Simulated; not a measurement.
# ZrSeBr2: from a guess to a relaxed structure, part 2 of 2

The task: take a trial cell of ZrSeBr2 to zero force and stress.

DFT PBE, scalar-relativistic, plane waves, PAW. Earlier steps stand in the parts before.

**4. Spin check on a coarse mesh**

input.yaml

```yaml
crystal:
  lattice:
    - [3.4036480196, 0.0, 0.0]
    - [-1.7018240098, 2.9476456506, 0.0]
    - [0.0, 0.0, 11.3179355326]
  atoms:
    - { symbol: Zr, position: [0.0, 0.0, 0.5], spin: 1.0 }
    - { symbol: Se, position: [0.6666666667, 0.3333333333, 0.0] }
    - { symbol: Br, position: [0.6666666667, 0.3333333333, 0.6663250068] }
    - { symbol: Br, position: [0.6666666667, 0.3333333333, 0.3336749932] }
basis:
  ecutwfc: 420
kpoints:
  mp_grid: { grid: [6, 6, 2] }
hamiltonian:
  xc: pbe
scf:
  occupations: { method: gaussian, width: 0.1 }
  lower_state_search: "off"
output:
  forces: true
  stress: true
  eigenvalues: true
  populations: true
magnetization:
  spin_polarized: true
```

Launch:

```console
$ dft run input.yaml --threads 1 --pin off --max-ram 2048MiB --backend cpu --events-out ev --progress --plain --runs-dir out
```

The program printed (excerpt; [...] marks lines left out):

```text
[...]
SCF converged after 18 iterations
Magnetization: 0.2571 μB (21.1286 up, 20.8714 down)
Absolute magnetization: 0.2669 μB (∫|ρ↑−ρ↓|, with the PAW one-centre terms)
Spin contamination: 0.0019 ħ² per cell (⟨S²⟩ above its minimum at these occupations)
[...]
        0.000000       0.025259       0.000000
        0.000000       0.000000       0.411922
  P = ⅓ Tr σ = 0.1541 GPa (1.541 kbar)
--- Band table (eV; the first three rows and the last of 28) ---
[... band rows left out ...]
[...]
--- Löwdin populations: 4 sites ---
  site symbol       q [e]    m [muB]
     0     Zr     11.7458     0.0453
     1     Se     16.1344     0.2035
     2     Br      6.9681     0.0025
     3     Br      6.9681     0.0025
  spilling = 0.004372 (of n_electrons = 42.000000)
```

It took 6.6 s on 1 thread of Intel Xeon 6975P-C (Granite Rapids), shared host; peak memory 0.43 GiB.

Site by site:

| atom | moment in the atom's sphere (μB) | Löwdin electrons |
| --- | --- | --- |
| Zr1 | 0.02 | 11.75 |
| Se2 | 0.17 | 16.13 |
| Br3 | 0.00 | 6.97 |
| Br4 | 0.00 | 6.97 |

The Löwdin counts miss 0.18 of the 42 electrons, which the atomic orbitals do not span, so they are no charges.

The same cell is solved with trial moments on Zr. The largest site moment that stays is 0.17 μB and the cell's total 0.26 μB. The workflow keeps spin only above 0.25 μB on a site, so the next run goes without spin.

**5. Full relaxation**

The end of the coarse run is made exact in the group found at a tolerance of 0.06 Å and reduced to its primitive cell.

input.yaml

```yaml
crystal:
  lattice:
    - [3.4036480196, 0.0, 0.0]
    - [-1.7018240098, 2.9476456506, 0.0]
    - [0.0, 0.0, 11.3179355326]
  atoms:
    - { symbol: Zr, position: [0.0, 0.0, 0.5] }
    - { symbol: Se, position: [0.6666666667, 0.3333333333, 0.0] }
    - { symbol: Br, position: [0.6666666667, 0.3333333333, 0.6663250068] }
    - { symbol: Br, position: [0.6666666667, 0.3333333333, 0.3336749932] }
basis:
  ecutwfc: 420
kpoints:
  mp_grid: { grid: [18, 18, 4] }
hamiltonian:
  xc: pbe
scf:
  occupations: { method: gaussian, width: 0.1 }
output:
  forces: true
  stress: true
  eigenvalues: true
relax:
  adjacent_minimum: "off"
  f_tol: 0.01
  max_steps: 80
  cell: { stress_tol: 0.05 }
```

Launch:

```console
$ dft run input.yaml --threads 1 --pin off --max-ram 2048MiB --backend cpu --events-out ev --progress --plain --runs-dir out
```

The program printed:

```text
Warning: RAYON_NUM_THREADS=1 ignored (pool sized by the plan → 1); use --threads N
[... 10 set-up lines as earlier in the session ...]
Crystal: 4 atoms, lattice volume = 113.550 Å³
Basis set: ecut = 420 eV, 2185 PW (Γ), exchange–correlation on 48×48×160 points (8 copies of the dense FFT grid, shifted against one another)
Bands: 26, of which v1, the nominal top of the filled ones, is band 21 counted from 1 (20 counted from 0)
[... 1 set-up line as earlier in the session ...]
Space group: P-6m2 (ITA 187), of the structure as read, at distance tolerance 4.8e-5 Å
k-points: 111 of 1296 (time reversal used)
[... 10 set-up lines as earlier in the session ...]
SCF iter   1: F=—  HF=-15222.165665 eV  |F-HF|=—  |Δ(HF+E_count)|=         —  Δρ=2.32e-2  dr2=8.54e0  ethr=1.77e-3  ⟨swp⟩=6.3  Hψ=14019  notcnv=0
preconditioner: auto → LDOS  [metal: Δε(μ)=0.005 eV  Ē_g=8.668 eV  σ=0.100 eV  W_gap=0.03  n_scr=26 (ndim 8)  ℏωp=17.1 eV  f_vac=0.103  D(μ)=5.31/eV (n_scr^D=52)  β→1.0]
SCF iter   2: F=—  HF=-15221.904969 eV  |F-HF|=—  |Δ(HF+E_count)|=   2.61e-1  Δρ=9.54e-3  dr2=4.91e-1  ethr=1.77e-3  ⟨swp⟩=1.3  Hψ=3816  notcnv=0
SCF iter   3: F=—  HF=-15221.871432 eV  |F-HF|=—  |Δ(HF+E_count)|=   3.35e-2  Δρ=3.56e-3  dr2=4.54e-2  ethr=1.17e-3  ⟨swp⟩=1.6  Hψ=2931  notcnv=0  defer=15
SCF iter   4: F=—  HF=-15221.868913 eV  |F-HF|=—  |Δ(HF+E_count)|=   2.52e-3  Δρ=8.28e-4  dr2=3.35e-3  ethr=1.08e-4  ⟨swp⟩=1.8  Hψ=3730  notcnv=0  defer=21
SCF iter   5: F=—  HF=-15221.868600 eV  |F-HF|=—  |Δ(HF+E_count)|=   3.12e-4  Δρ=1.51e-4  dr2=4.14e-5  ethr=7.98e-6  ⟨swp⟩=2.0  Hψ=3380  notcnv=0  defer=20
SCF iter   6: F=—  HF=-15221.868587 eV  |F-HF|=—  |Δ(HF+E_count)|=   1.30e-5  Δρ=7.20e-5  dr2=1.92e-5  ethr=9.85e-8  ⟨swp⟩=2.1  Hψ=5078  notcnv=0  defer=8
SCF iter   7: F=—  HF=-15221.868588 eV  |F-HF|=—  |Δ(HF+E_count)|=   7.86e-7  Δρ=3.12e-5  dr2=2.27e-6  ethr=4.57e-8  ⟨swp⟩=2.5  Hψ=3954  notcnv=0  defer=8
SCF iter   8: F=—  HF=-15221.868588 eV  |F-HF|=—  |Δ(HF+E_count)|=   9.75e-8  Δρ=1.33e-5  dr2=1.40e-6  ethr=5.40e-9  ⟨swp⟩=2.5  Hψ=4739  notcnv=0  defer=6
SCF iter   9: F=-15221.868588 eV  HF=-15221.868588 eV  |F-HF|=7.14e-8  |Δ(HF+E_count)|=   5.14e-8  Δρ=4.45e-6  dr2=8.33e-8  ethr=2.38e-10  ⟨swp⟩=5.9  Hψ=11053  notcnv=0
SCF 1 converged in 9 iterations: F = -15221.868588 eV  dr2 = 8.33e-8
relax step   1: F+E_penalty+E_count = -15221.86858805 eV  Δ(F+E_penalty+E_count) = +0.000e0 eV  max|allowed force component| = 4.564e-3 eV/Å  Δτ_max = 0.0000 Å  P = +0.189 GPa  Ω = 113.550 Å³  (9 SCF iters, dr2 threshold 1.00e-7 eV, accepted)
Crystal: 4 atoms, lattice volume = 114.225 Å³
Basis set: ecut = 420 eV, 2245 PW (Γ), exchange–correlation on 48×48×160 points (8 copies of the dense FFT grid, shifted against one another)
[... 2 set-up lines as earlier in the session ...]
iter 1 solved again at ethr=1.18e-4 eV; its pass at ethr=3.10e-3 eV (dr2=4.96e-2 eV) is discarded
SCF iter   1: F=—  HF=-15221.871636 eV  |F-HF|=—  |Δ(HF+E_count)|=         —  Δρ=1.81e-3  dr2=4.98e-2  ethr=1.18e-4  ⟨swp⟩=1.0  Hψ=12395  notcnv=0
preconditioner: auto → LDOS  [metal: Δε(μ)=0.010 eV  Ē_g=8.518 eV  σ=0.100 eV  W_gap=0.06  n_scr=26 (ndim 8)  ℏωp=17.0 eV  f_vac=0.107  D(μ)=2.86/eV (n_scr^D=6)  β→1.0]
SCF iter   2: F=—  HF=-15221.870028 eV  |F-HF|=—  |Δ(HF+E_count)|=   1.61e-3  Δρ=9.32e-4  dr2=4.94e-3  ethr=1.18e-4  ⟨swp⟩=1.1  Hψ=2897  notcnv=0
SCF iter   3: F=—  HF=-15221.869210 eV  |F-HF|=—  |Δ(HF+E_count)|=   8.18e-4  Δρ=1.79e-4  dr2=2.49e-4  ethr=1.18e-5  ⟨swp⟩=2.0  Hψ=3789  notcnv=0
SCF iter   4: F=—  HF=-15221.869180 eV  |F-HF|=—  |Δ(HF+E_count)|=   2.93e-5  Δρ=5.00e-5  dr2=2.53e-5  ethr=5.94e-7  ⟨swp⟩=1.5  Hψ=2982  notcnv=0
SCF iter   5: F=-15221.869178 eV  HF=-15221.869178 eV  |F-HF|=4.51e-8  |Δ(HF+E_count)|=   2.25e-6  Δρ=9.80e-6  dr2=1.16e-7  ethr=6.41e-10  ⟨swp⟩=4.6  Hψ=13757  notcnv=0
SCF 2 converged in 5 iterations: F = -15221.869178 eV  dr2 = 1.16e-7
relax step   2: F+E_penalty+E_count = -15221.86917822 eV  Δ(F+E_penalty+E_count) = -5.902e-4 eV  max|allowed force component| = 2.811e-2 eV/Å  Δτ_max = 0.0042 Å  P = -0.027 GPa  Ω = 114.225 Å³  energy of the carried Pulay correction = -5.656e-5 eV  (5 SCF iters, dr2 threshold 2.69e-7 eV, accepted)
Crystal: 4 atoms, lattice volume = 115.145 Å³
Basis set: ecut = 420 eV, 2271 PW (Γ), exchange–correlation on 48×48×160 points (8 copies of the dense FFT grid, shifted against one another)
iter 1 solved again at ethr=3.23e-4 eV; its pass at ethr=3.10e-3 eV (dr2=1.36e-1 eV) is discarded
SCF iter   1: F=—  HF=-15221.876376 eV  |F-HF|=—  |Δ(HF+E_count)|=         —  Δρ=2.93e-3  dr2=1.36e-1  ethr=3.23e-4  ⟨swp⟩=1.0  Hψ=12551  notcnv=0
preconditioner: auto → LDOS  [metal: Δε(μ)=0.003 eV  Ē_g=8.528 eV  σ=0.100 eV  W_gap=0.02  n_scr=26 (ndim 8)  ℏωp=17.0 eV  f_vac=0.114  D(μ)=2.80/eV (n_scr^D=6)  β→1.0]
SCF iter   2: F=—  HF=-15221.871851 eV  |F-HF|=—  |Δ(HF+E_count)|=   4.53e-3  Δρ=1.36e-3  dr2=1.02e-2  ethr=3.23e-4  ⟨swp⟩=1.0  Hψ=2886  notcnv=0
SCF iter   3: F=—  HF=-15221.870024 eV  |F-HF|=—  |Δ(HF+E_count)|=   1.83e-3  Δρ=3.36e-4  dr2=9.61e-4  ethr=2.44e-5  ⟨swp⟩=2.0  Hψ=3853  notcnv=0
SCF iter   4: F=—  HF=-15221.869961 eV  |F-HF|=—  |Δ(HF+E_count)|=   6.24e-5  Δρ=8.36e-5  dr2=8.97e-5  ethr=2.29e-6  ⟨swp⟩=1.4  Hψ=2956  notcnv=0
SCF iter   5: F=—  HF=-15221.869935 eV  |F-HF|=—  |Δ(HF+E_count)|=   2.68e-5  Δρ=1.40e-5  dr2=1.92e-7  ethr=2.14e-7  ⟨swp⟩=1.9  Hψ=3249  notcnv=0
SCF iter   6: F=—  HF=-15221.869936 eV  |F-HF|=—  |Δ(HF+E_count)|=   1.83e-6  Δρ=7.26e-6  dr2=1.32e-7  ethr=1.18e-10  ⟨swp⟩=6.5  Hψ=13768  notcnv=0
SCF iter   7: F=-15221.869936 eV  HF=-15221.869936 eV  |F-HF|=1.80e-9  |Δ(HF+E_count)|=   6.76e-8  Δρ=2.07e-6  dr2=1.20e-8  ethr=1.18e-10  ⟨swp⟩=3.0  Hψ=10848  notcnv=0
SCF 3 converged in 7 iterations: F = -15221.869936 eV  dr2 = 1.20e-8
relax step   3: F+E_penalty+E_count = -15221.86993643 eV  Δ(F+E_penalty+E_count) = -7.582e-4 eV  max|allowed force component| = 1.367e-3 eV/Å  Δτ_max = 0.0169 Å  P = -0.022 GPa  Ω = 115.145 Å³  energy of the carried Pulay correction = -1.324e-4 eV  (7 SCF iters, dr2 threshold 4.94e-8 eV, accepted)
Crystal: 4 atoms, lattice volume = 115.366 Å³
iter 1 solved again at ethr=1.36e-5 eV; its pass at ethr=3.10e-3 eV (dr2=5.69e-3 eV) is discarded
SCF iter   1: F=—  HF=-15221.870342 eV  |F-HF|=—  |Δ(HF+E_count)|=         —  Δρ=6.33e-4  dr2=5.82e-3  ethr=1.36e-5  ⟨swp⟩=2.8  Hψ=14289  notcnv=0
preconditioner: auto → LDOS  [metal: Δε(μ)=0.019 eV  Ē_g=8.508 eV  σ=0.100 eV  W_gap=0.11  n_scr=26 (ndim 8)  ℏωp=16.9 eV  f_vac=0.114  D(μ)=2.87/eV (n_scr^D=6)  β→1.0]
SCF iter   2: F=—  HF=-15221.870195 eV  |F-HF|=—  |Δ(HF+E_count)|=   1.47e-4  Δρ=3.91e-4  dr2=9.84e-4  ethr=1.36e-5  ⟨swp⟩=2.0  Hψ=3293  notcnv=0
SCF iter   3: F=—  HF=-15221.870058 eV  |F-HF|=—  |Δ(HF+E_count)|=   1.37e-4  Δρ=6.10e-5  dr2=2.81e-5  ethr=2.34e-6  ⟨swp⟩=2.0  Hψ=3877  notcnv=0
SCF iter   4: F=—  HF=-15221.870030 eV  |F-HF|=—  |Δ(HF+E_count)|=   2.74e-5  Δρ=1.55e-5  dr2=1.84e-6  ethr=6.69e-8  ⟨swp⟩=2.0  Hψ=3725  notcnv=0
SCF iter   5: F=—  HF=-15221.870033 eV  |F-HF|=—  |Δ(HF+E_count)|=   2.42e-6  Δρ=3.57e-6  dr2=1.67e-8  ethr=4.39e-9  ⟨swp⟩=1.7  Hψ=3932  notcnv=0
SCF iter   6: F=-15221.870033 eV  HF=-15221.870033 eV  |F-HF|=6.80e-10  |Δ(HF+E_count)|=   8.99e-9  Δρ=1.73e-6  dr2=4.62e-9  ethr=2.93e-11  ⟨swp⟩=5.4  Hψ=11156  notcnv=0
SCF 4 converged in 6 iterations: F = -15221.870033 eV  dr2 = 4.62e-9
relax step   4: F+E_penalty+E_count = -15221.87003289 eV  Δ(F+E_penalty+E_count) = -9.646e-5 eV  max|allowed force component| = 6.157e-3 eV/Å  Δτ_max = 0.0047 Å  P = -0.001 GPa  Ω = 115.366 Å³  energy of the carried Pulay correction = -1.500e-4 eV  (6 SCF iters, dr2 threshold 1.23e-8 eV, accepted)
[... 1 set-up line as earlier in the session ...]
iter 1 solved again at ethr=3.86e-7 eV; its pass at ethr=3.10e-3 eV (dr2=1.62e-4 eV) is discarded
SCF iter   1: F=—  HF=-15221.868038 eV  |F-HF|=—  |Δ(HF+E_count)|=         —  Δρ=2.18e-4  dr2=1.50e-6  ethr=3.86e-7  ⟨swp⟩=3.3  Hψ=22665  notcnv=0
preconditioner: auto → LDOS  [metal: Δε(μ)=0.021 eV  Ē_g=8.501 eV  σ=0.100 eV  W_gap=0.12  n_scr=26 (ndim 8)  ℏωp=16.9 eV  f_vac=0.114  D(μ)=2.90/eV (n_scr^D=12)  β→1.0]
SCF iter   2: F=—  HF=-15221.870182 eV  |F-HF|=—  |Δ(HF+E_count)|=   2.14e-3  Δρ=9.62e-6  dr2=6.20e-7  ethr=3.57e-9  ⟨swp⟩=2.4  Hψ=4441  notcnv=0
SCF iter   3: F=—  HF=-15221.870182 eV  |F-HF|=—  |Δ(HF+E_count)|=   1.09e-7  Δρ=4.46e-6  dr2=3.56e-8  ethr=1.48e-9  ⟨swp⟩=2.0  Hψ=3866  notcnv=0
SCF iter   4: F=—  HF=-15221.870182 eV  |F-HF|=—  |Δ(HF+E_count)|=   1.75e-7  Δρ=1.83e-6  dr2=2.22e-8  ethr=8.47e-11  ⟨swp⟩=2.0  Hψ=4220  notcnv=0
SCF iter   5: F=—  HF=-15221.870182 eV  |F-HF|=—  |Δ(HF+E_count)|=   6.08e-9  Δρ=8.47e-7  dr2=2.93e-9  ethr=5.28e-11  ⟨swp⟩=1.0  Hψ=2888  notcnv=0
SCF iter   6: F=—  HF=-15221.870182 eV  |F-HF|=—  |Δ(HF+E_count)|=  4.62e-10  Δρ=2.27e-7  dr2=1.64e-10  ethr=6.98e-12  ⟨swp⟩=2.0  Hψ=3807  notcnv=0
SCF iter   7: F=-15221.870182 eV  HF=-15221.870182 eV  |F-HF|=1.82e-11  |Δ(HF+E_count)|=  7.28e-12  Δρ=1.01e-7  dr2=2.53e-11  ethr=1.00e-12  ⟨swp⟩=5.0  Hψ=11387  notcnv=0
SCF 5 converged in 7 iterations: F = -15221.870182 eV  dr2 = 2.53e-11
relax step   5: F+E_penalty+E_count = -15221.87018204 eV  Δ(F+E_penalty+E_count) = -1.492e-4 eV  max|allowed force component| = 6.171e-3 eV/Å  Δτ_max = 0.0000 Å  P = -0.001 GPa  Ω = 115.366 Å³  stress off target by 3.14e-2 GPa  SCF on the basis re-selected at this cell (its energy is not comparable with the rows above)  (7 SCF iters)
basis re-selected at this cell: Δ(F+E_penalty+E_count) = -1.492e-4 eV, ΔP = -0.000 GPa vs the last step (what re-selecting the basis moved, of the pressure what is left beyond the Pulay correction that the steps carried, after the strain that the cell walked since its last selection, with what the two solves' SCF thresholds leave and, on support functions, any second-order correction that the steps lacked; it is no measure of the basis error at this ecutwfc). This SCF's stress stands 3.14e-2 GPa from its target on what of the cell is left free (relax.cell.stress_tol is 5.00e-2 GPa) and its largest allowed force component is 6.17e-3 eV/Å (relax.f_tol is 1.00e-2 eV/Å): within both
SCF converged after 7 iterations
Free energy (F): -15221.870182 eV
Harris-Foulkes:  -15221.870182 eV  (|F-HF|=1.82e-11)
Internal energy: -15221.855707 eV  (E = F + TS)
E sigma→0 (E₀):  -15221.862944 eV
Entropy (-TS):   -0.014475 eV (-3.619 meV/atom)
Fermi energy:    6.311484 eV
--- Per-component energies (eV) ---
  E_band       = -619.071323
  E_kinetic    = 716.268684
  E_local      = -4444.616831  (includes V_loc(G=0)·N_el)
  E_nonlocal   = -373.615760
  E_hartree    = 1931.878076
  E_xc         = -793.013279
  E_vxc        = -493.932397  (∫ρ·V_xc dr)
  E_paw        = -9359.927151  (= ΣΔE_a)
  E_vpaw       = 113.069214  (= ΣTr[D̂ρ^β])
  E_aug_tail   = -0.000588  (compensation charges beyond the density's cutoff)
  E_ewald      = -2898.828858
  E_smearing   = -0.014475  (= −TS)
  E_closure    = 0.000000  (closes the sum)
  Σ components = -15221.870182   (vs F -15221.870182, Δ=0.00e0)
--- Forces (eV/Å), atoms counted from 1 ---
  atom   1  Zr    -0.00000000     0.00000000     0.00000000
  atom   2  Se     0.00000000    -0.00000000     0.00000000
  atom   3  Br     0.00000000     0.00000000    -0.00617056
  atom   4  Br    -0.00000000     0.00000000     0.00617056
  max |Σ_I F_I| component: 4.60e-17 eV/Å
--- Stress (GPa, compression-positive) ---
        0.013739       0.000000       0.000000
        0.000000       0.013739       0.000000
        0.000000       0.000000      -0.031415
  P = ⅓ Tr σ = -0.0013 GPa (-0.013 kbar)
--- Band table (eV; the first three rows and the last of 111) ---
  k-point 0: bands = ["-42.9109", "-41.1970", "-41.1970", "-40.9694", "-40.9694", "-40.8947", "-21.1441", "-20.7296", "-20.7296", "-10.6418", "-10.1512", "-6.0919", "-0.0170", "1.9571", "3.5165", "3.5165", "3.8123", "3.8123", "4.8646", "5.7554", "7.8896", "7.8896", "8.1548", "8.1548", "8.7733", "8.7733"]
  k-point 1: bands = ["-42.9109", "-41.1970", "-41.1970", "-40.9694", "-40.9694", "-40.8947", "-21.1441", "-20.7296", "-20.7296", "-10.6416", "-10.1514", "-6.0915", "-0.0323", "2.0125", "3.5166", "3.5166", "3.8123", "3.8123", "4.6918", "5.8906", "7.8918", "7.8918", "8.1519", "8.1519", "8.7740", "8.7740"]
  k-point 2: bands = ["-42.9109", "-41.1970", "-41.1970", "-40.9694", "-40.9694", "-40.8947", "-21.1441", "-20.7296", "-20.7296", "-10.6415", "-10.1516", "-6.0911", "-0.0470", "2.0700", "3.5166", "3.5166", "3.8122", "3.8122", "4.5463", "5.9953", "7.8940", "7.8940", "8.1490", "8.1490", "8.7746", "8.7746"]
  k-point 110: bands = ["-42.8575", "-41.1956", "-41.1956", "-40.9699", "-40.9699", "-40.8932", "-21.0946", "-21.0318", "-20.9978", "-9.5786", "-9.4550", "-4.6759", "0.4117", "0.6187", "1.0827", "1.5140", "1.5346", "2.0714", "4.3090", "4.3135", "6.3487", "6.6771", "8.6365", "9.0247", "9.2822", "10.4088"]
--- Relaxed structure (4 steps of the walk, 4 accepted, 1 SCFs on fresh bases) ---
  F+E_penalty+E_count = -15221.87018204 eV   max|allowed force component| = 6.171e-3 eV/Å   (the final SCF, on the basis selected at the relaxed cell)
  cell:  # Å, volume = 115.3658 Å³
    - [3.404915095888485, 0.0, 0.0]
    - [-1.7024575479442425, 2.948742970768555, 0.0]
    - [0.0, 0.0, 11.490367909964654]
  atoms:
    - { symbol: Zr, position: [-4.163336342344337e-17, -2.1125922940144258e-33, 0.5] }
    - { symbol: Se, position: [0.6666666666666666, 0.33333333333333337, 0.0] }
    - { symbol: Br, position: [0.6666666666666666, 0.33333333333333337, 0.6640402011280783] }
    - { symbol: Br, position: [0.6666666666666666, 0.33333333333333337, 0.3359597988719216] }
```

It took 68 s on 1 thread of Intel Xeon 6975P-C (Granite Rapids), shared host; peak memory 0.63 GiB.

Relaxation path:

| step | E - E(step 1) (eV/cell) | largest force component (eV/Å) | pressure (GPa) | volume (Å³) |
| --- | --- | --- | --- | --- |
| 1 | 0.0000 | 0.0046 | 0.19 | 113.55 |
| 2 | -0.0006 | 0.0281 | -0.03 | 114.22 |
| 3 | -0.0013 | 0.0014 | -0.02 | 115.14 |
| 4 | -0.0014 | 0.0062 | 0.00 | 115.37 |
| 5 | -0.0016 | 0.0062 | 0.00 | 115.37 |

Step 1 is the start. Step 5 repeats the geometry before it on a plane-wave basis chosen anew for that cell, so its energy need not be comparable with the rows above.

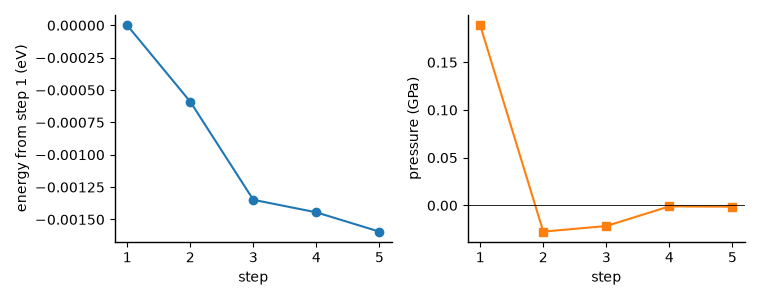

Energy and pressure along the relaxation.

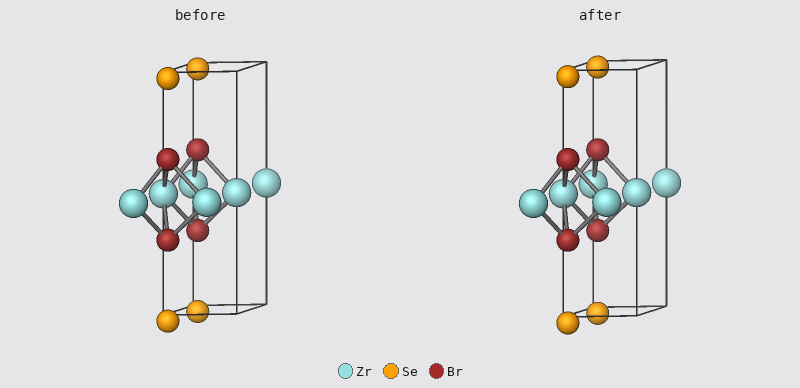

The structure before (left) and after (right) the relaxation, drawn at the same scale.

|  | before | after | change |
| --- | --- | --- | --- |
| a (Å) | 3.404 | 3.405 | 0.0 % |
| b (Å) | 3.404 | 3.405 | 0.0 % |
| c (Å) | 11.318 | 11.490 | +1.5 % |
| volume (Å³/atom) | 28.39 | 28.84 | +1.6 % |
| shortest distance (Å) | 2.721 | 2.723 | +0.1 % |
| space group (0.01 Å) | P-6m2 | P-6m2 | same |

The run keeps the 12 symmetry operations of the start, so it could not have lowered the symmetry.

**6. Outcome**

This closing draws on all 2 parts. Changes of volume or cell count from the first structure of part 1.

| quantity | value |
| --- | --- |
| symmetry at the end (tolerance 0.05 Å) | space group P-6m2 (No. 187) |
| conventional cell | a = 3.405 Å, b = 3.405 Å, c = 11.490 Å, α = 90.00°, β = 90.00°, γ = 120.00° |
| volume | 28.84 Å³/atom |
| energy over the elements | -0.65 eV/atom |
| gap on the mesh | none (metal) |

In words: The space group P-6m2 (No. 187) is kept, and the volume per atom grows by 7.9 % from the first guess. A negative formation energy is needed for stability but isn't enough; other structures and compounds were not set against it here. No finished test with a distortion of lower symmetry is shown, so the end may be a saddle point. Layers here are held mostly by dispersion, which this level lacks, so their spacing and the stiffness across them are unreliable there. Other magnetic orders were not searched.
